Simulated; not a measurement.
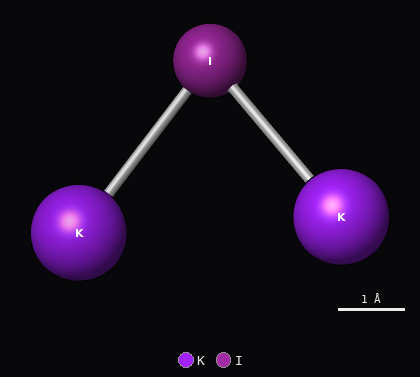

The structure as given in the input (ball-and-stick view, seen at a tilt). Sticks mark near contacts.

## Run report: K$_{2}$I, molecular dynamics

- system: K$_{2}$I, multiplicity 2
- method: UKS revPBE/def2-SVP

The geometry comes from this level: r2SCAN-D4/def2-TZVP.

**The program's output**
```
Functional definition: revPBE
  name "revPBE"
  cite "Zhang & Yang, Phys. Rev. Lett. 80, 890 (1998) doi:10.1103/PhysRevLett.80.890"
  cite "Perdew, Burke & Ernzerhof, Phys. Rev. Lett. 77, 3865 (1996) doi:10.1103/PhysRevLett.77.3865"
  parameter kappa = 1.245
  parameter beta = 0.06672455060314922
  exchange = pbe_x(kappa = kappa, mu = beta*pi^2/3)
  correlation = pbe_c(beta = beta)
these checks for a lower state are left out or cut short: starts
868 factors; their error is unknown
mean field evaluation 1: about -40743.0316 eV, gradient 1.1e1 eV
mean field evaluation 2: about -40741.2370 eV, gradient 1.9e1 eV
mean field evaluation 4: about -40744.1721 eV, gradient 1.0e0 eV
mean field evaluation 8: about -40744.1406 eV, gradient 5.7e-3 eV
mean field -40744.14055946 eV, -1497.3195481898 hartree, gradient 5.1e-5 eV, S^2 0.750152; 0 other end points of the search recorded, 0 dependent functions left out
the calculation of the forces begins
reference -40744.14064109 eV, -1497.3195511897 hartree; 32, 31 occupied and 42, 43 virtual orbitals, 868 factors
md step     0: t =     0.00 fs  T =   300.0 K  F+E_penalty+E_count = -40744.14055946 eV  E_kin = 0.038778 eV  conserved = -40744.10178146 eV  (26 SCF iters)
these checks for a lower state are left out or cut short: starts, cluster_reference, orbital_swaps, neighbouring_geometries, increment
868 factors; their error is unknown
mean field evaluation 16: about -40744.1401 eV, gradient 3.0e-2 eV
mean field -40744.14014643 eV, -1497.3195330110 hartree, gradient 1.9e-5 eV, S^2 0.750152; 0 other end points of the search recorded, 0 dependent functions left out
[... from here on the field's lines of each further geometry are left out, up to the last ...]
md step     1: t =     0.50 fs  T =   296.8 K  F+E_penalty+E_count = -40744.14014643 eV  E_kin = 0.038365 eV  conserved = -40744.10178145 eV  (21 SCF iters)
md step     2: t =     1.00 fs  T =   293.5 K  F+E_penalty+E_count = -40744.13972243 eV  E_kin = 0.037941 eV  conserved = -40744.10178144 eV  (22 SCF iters)
md step     3: t =     1.50 fs  T =   290.2 K  F+E_penalty+E_count = -40744.13928771 eV  E_kin = 0.037506 eV  conserved = -40744.10178142 eV  (21 SCF iters)
md step     4: t =     2.00 fs  T =   286.7 K  F+E_penalty+E_count = -40744.13884249 eV  E_kin = 0.037061 eV  conserved = -40744.10178141 eV  (22 SCF iters)
md step     5: t =     2.50 fs  T =   283.2 K  F+E_penalty+E_count = -40744.13838704 eV  E_kin = 0.036606 eV  conserved = -40744.10178140 eV  (22 SCF iters)
md step     6: t =     3.00 fs  T =   279.6 K  F+E_penalty+E_count = -40744.13792161 eV  E_kin = 0.036140 eV  conserved = -40744.10178138 eV  (23 SCF iters)
md step     7: t =     3.50 fs  T =   275.9 K  F+E_penalty+E_count = -40744.13744656 eV  E_kin = 0.035665 eV  conserved = -40744.10178145 eV  (22 SCF iters)
md step     8: t =     4.00 fs  T =   272.2 K  F+E_penalty+E_count = -40744.13696200 eV  E_kin = 0.035181 eV  conserved = -40744.10178143 eV  (23 SCF iters)
md step     9: t =     4.50 fs  T =   268.3 K  F+E_penalty+E_count = -40744.13646831 eV  E_kin = 0.034687 eV  conserved = -40744.10178142 eV  (21 SCF iters)
md step    10: t =     5.00 fs  T =   264.5 K  F+E_penalty+E_count = -40744.13596578 eV  E_kin = 0.034184 eV  conserved = -40744.10178140 eV  (22 SCF iters)
md step    11: t =     5.50 fs  T =   260.5 K  F+E_penalty+E_count = -40744.13545472 eV  E_kin = 0.033673 eV  conserved = -40744.10178138 eV  (21 SCF iters)
md step    12: t =     6.00 fs  T =   256.5 K  F+E_penalty+E_count = -40744.13493554 eV  E_kin = 0.033154 eV  conserved = -40744.10178144 eV  (22 SCF iters)
md step    13: t =     6.50 fs  T =   252.4 K  F+E_penalty+E_count = -40744.13440840 eV  E_kin = 0.032627 eV  conserved = -40744.10178142 eV  (23 SCF iters)
md step    14: t =     7.00 fs  T =   248.3 K  F+E_penalty+E_count = -40744.13387372 eV  E_kin = 0.032092 eV  conserved = -40744.10178140 eV  (22 SCF iters)
the calculation of the forces begins
reference -40744.13341318 eV, -1497.3192855688 hartree; 32, 31 occupied and 42, 43 virtual orbitals, 868 factors
these checks for a lower state are left out or cut short: starts
868 factors; their error is unknown
mean field -40744.13333185 eV, -1497.3192825800 hartree, gradient 1.8e-5 eV, S^2 0.750149; 0 other end points of the search recorded, 0 dependent functions left out
the calculation of the forces begins
reference -40744.13341318 eV, -1497.3192855688 hartree; 32, 31 occupied and 42, 43 virtual orbitals, 868 factors
md step    15: t =     7.50 fs  T =   244.1 K  F+E_penalty+E_count = -40744.13333185 eV  E_kin = 0.031550 eV  conserved = -40744.10178138 eV  (18 SCF iters)
```

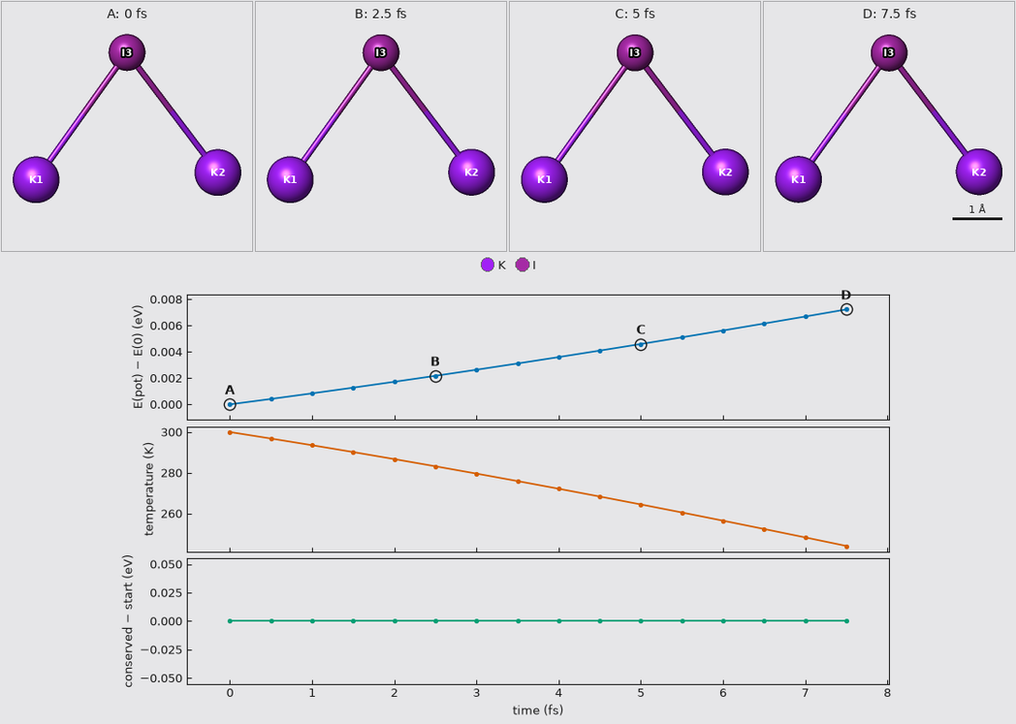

Frames of the molecular dynamics (ball-and-stick, seen at a tilt) above the curves, on which the letters mark them. The trajectory kept here has 16 frames over 7.5 fs. The temperature starts at 300 K, ranges from 244 to 300 K and averages 258 K over the second half. The potential energy ends 0.007 eV above its first value. The conserved quantity stays within 0 eV. After an unweighted best fit of the last frame on the first, the root-mean-square displacement is 0.02 Å.

```
Total energy: -40744.13341318 eV, -1497.3192855688 hartree
Atom 0 at     1.080061    -0.714764     1.782915 Å, force     0.098240    -0.081277     0.116975 eV/Å
Atom 1 at    -0.101269    -0.628237    -2.099298 Å, force     0.022692    -0.090846    -0.173269 eV/Å
Atom 2 at    -0.987937     1.357415     0.324515 Å, force    -0.120932     0.172122     0.056294 eV/Å
Dipole moment:     0.447837    -0.616875    -0.151419 e Å
Checks for a lower state left out: starts
```

**Trajectory as extended XYZ (Å, eV, eV/Å), 16 frames, from step=0 to step=15**
```
3
Properties=species:S:1:pos:R:3:forces:R:3 step=0 time_fs=0.0 energy=-40744.14056 temperature=300.0
K     1.0879   -0.7219    1.7903    0.0715  -0.0572   0.0907
K    -0.0959   -0.6419   -2.1185    0.0087  -0.0533  -0.1176
I    -0.9920    1.3638    0.3281   -0.0802   0.1104   0.0269
3
Properties=species:S:1:pos:R:3:forces:R:3 step=1 time_fs=0.5 energy=-40744.14015 temperature=296.8
K     1.0873   -0.7214    1.7898    0.0734  -0.0588   0.0925
K    -0.0962   -0.6410   -2.1171    0.0096  -0.0557  -0.1213
I    -0.9917    1.3634    0.3279   -0.0830   0.1146   0.0288
3
Properties=species:S:1:pos:R:3:forces:R:3 step=2 time_fs=1.0 energy=-40744.13972 temperature=293.5
K     1.0868   -0.7209    1.7892    0.0752  -0.0605   0.0943
K    -0.0966   -0.6400   -2.1158    0.0106  -0.0582  -0.1250
I    -0.9914    1.3629    0.3276   -0.0858   0.1187   0.0307
3
Properties=species:S:1:pos:R:3:forces:R:3 step=3 time_fs=1.5 energy=-40744.13929 temperature=290.2
K     1.0862   -0.7204    1.7887    0.0770  -0.0622   0.0961
K    -0.0970   -0.6391   -2.1145    0.0115  -0.0607  -0.1287
I    -0.9912    1.3625    0.3274   -0.0885   0.1229   0.0326
3
Properties=species:S:1:pos:R:3:forces:R:3 step=4 time_fs=2.0 energy=-40744.13884 temperature=286.7
K     1.0857   -0.7199    1.7882    0.0789  -0.0638   0.0979
K    -0.0973   -0.6382   -2.1132    0.0124  -0.0632  -0.1324
I    -0.9909    1.3621    0.3272   -0.0913   0.1270   0.0345
3
Properties=species:S:1:pos:R:3:forces:R:3 step=5 time_fs=2.5 energy=-40744.13839 temperature=283.2
K     1.0851   -0.7194    1.7877    0.0807  -0.0654   0.0997
K    -0.0977   -0.6372   -2.1118    0.0133  -0.0657  -0.1362
I    -0.9906    1.3616    0.3269   -0.0940   0.1312   0.0365
3
Properties=species:S:1:pos:R:3:forces:R:3 step=6 time_fs=3.0 energy=-40744.13792 temperature=279.6
K     1.0846   -0.7189    1.7872    0.0825  -0.0671   0.1015
K    -0.0981   -0.6363   -2.1106    0.0143  -0.0682  -0.1399
I    -0.9903    1.3612    0.3267   -0.0967   0.1353   0.0384
3
Properties=species:S:1:pos:R:3:forces:R:3 step=7 time_fs=3.5 energy=-40744.13745 temperature=275.9
K     1.0841   -0.7185    1.7867    0.0843  -0.0687   0.1032
K    -0.0984   -0.6354   -2.1093    0.0152  -0.0707  -0.1436
I    -0.9901    1.3608    0.3264   -0.0995   0.1394   0.0404
3
Properties=species:S:1:pos:R:3:forces:R:3 step=8 time_fs=4.0 energy=-40744.13696 temperature=272.2
K     1.0836   -0.7180    1.7862    0.0861  -0.0703   0.1050
K    -0.0988   -0.6345   -2.1080    0.0161  -0.0733  -0.1473
I    -0.9898    1.3603    0.3262   -0.1022   0.1435   0.0423
3
Properties=species:S:1:pos:R:3:forces:R:3 step=9 time_fs=4.5 energy=-40744.13647 temperature=268.3
K     1.0830   -0.7175    1.7857    0.0878  -0.0719   0.1067
K    -0.0991   -0.6336   -2.1067    0.0171  -0.0758  -0.1510
I    -0.9895    1.3599    0.3259   -0.1049   0.1477   0.0443
3
Properties=species:S:1:pos:R:3:forces:R:3 step=10 time_fs=5.0 energy=-40744.13597 temperature=264.5
K     1.0825   -0.7170    1.7852    0.0896  -0.0735   0.1085
K    -0.0995   -0.6327   -2.1055    0.0180  -0.0783  -0.1548
I    -0.9892    1.3595    0.3257   -0.1076   0.1518   0.0463
3
Properties=species:S:1:pos:R:3:forces:R:3 step=11 time_fs=5.5 energy=-40744.13546 temperature=260.5
K     1.0820   -0.7166    1.7847    0.0914  -0.0751   0.1102
K    -0.0998   -0.6318   -2.1042    0.0189  -0.0808  -0.1585
I    -0.9890    1.3591    0.3255   -0.1103   0.1559   0.0483
3
Properties=species:S:1:pos:R:3:forces:R:3 step=12 time_fs=6.0 energy=-40744.13494 temperature=256.5
K     1.0815   -0.7161    1.7843    0.0931  -0.0766   0.1119
K    -0.1002   -0.6309   -2.1030    0.0199  -0.0833  -0.1622
I    -0.9887    1.3586    0.3252   -0.1130   0.1599   0.0503
3
Properties=species:S:1:pos:R:3:forces:R:3 step=13 time_fs=6.5 energy=-40744.13441 temperature=252.4
K     1.0810   -0.7157    1.7838    0.0948  -0.0782   0.1136
K    -0.1006   -0.6300   -2.1017    0.0208  -0.0858  -0.1659
I    -0.9885    1.3582    0.3250   -0.1156   0.1640   0.0523
3
Properties=species:S:1:pos:R:3:forces:R:3 step=14 time_fs=7.0 energy=-40744.13387 temperature=248.3
K     1.0805   -0.7152    1.7834    0.0965  -0.0797   0.1153
K    -0.1009   -0.6291   -2.1005    0.0217  -0.0883  -0.1696
I    -0.9882    1.3578    0.3247   -0.1183   0.1681   0.0543
3
Properties=species:S:1:pos:R:3:forces:R:3 step=15 time_fs=7.5 energy=-40744.13333 temperature=244.1
K     1.0801   -0.7148    1.7829    0.0982  -0.0813   0.1170
K    -0.1013   -0.6282   -2.0993    0.0227  -0.0908  -0.1733
I    -0.9879    1.3574    0.3245   -0.1209   0.1721   0.0563
```

This output came from the following input.

**The input**
```yaml
crystal:
  periodic: [false, false, false]
  atoms:
    - {symbol: K, position_ang: [1.087873, -0.721916, 1.790302]}
    - {symbol: K, position_ang: [-0.095864, -0.641917, -2.118452]}
    - {symbol: I, position_ang: [-0.992009, 1.363833, 0.328140]}
basis:
  gaussian: {orbitals: def2-SVP}
magnetization: {spin_polarized: true, initial_magnetization: 1}
hamiltonian: {xc: {name: revPBE}}
md: {timestep: 0.5 fs, n_steps: 15, ensemble: nve, temperature: 300, initial_velocities: maxwell_boltzmann, seed: 718}
scf: {omitted_lower_state_checks: [starts]}
```

Launch command:
```bash
dft run in.yaml --threads 4 --pin off --events-out ev --progress --plain --max-ram 3916MiB
```

**Results in brief**

```csv
quantity,value
outcome,finished
mean temperature over the second half,258 K
trajectory,"15 steps, 7.5 fs"
ensemble,nve
temperature in the input,300 K
time step,0.5 fs
potential energy (last step),−40744.1334 eV
⟨S²⟩ (last step),0.750
SCF solution under orbital rotations (last step),stable
largest force (length of the vector) (last step),0.218 eV/Å
dipole moment (last step),3.73 D
hardware,"4 threads of Arm Neoverse V1, 23 GiB of memory available, shared host"
wall time,28 s (CPU time 1.8 min)
peak memory,0.3 GiB
```

**Remarks**

So short a trajectory is not equilibrated.
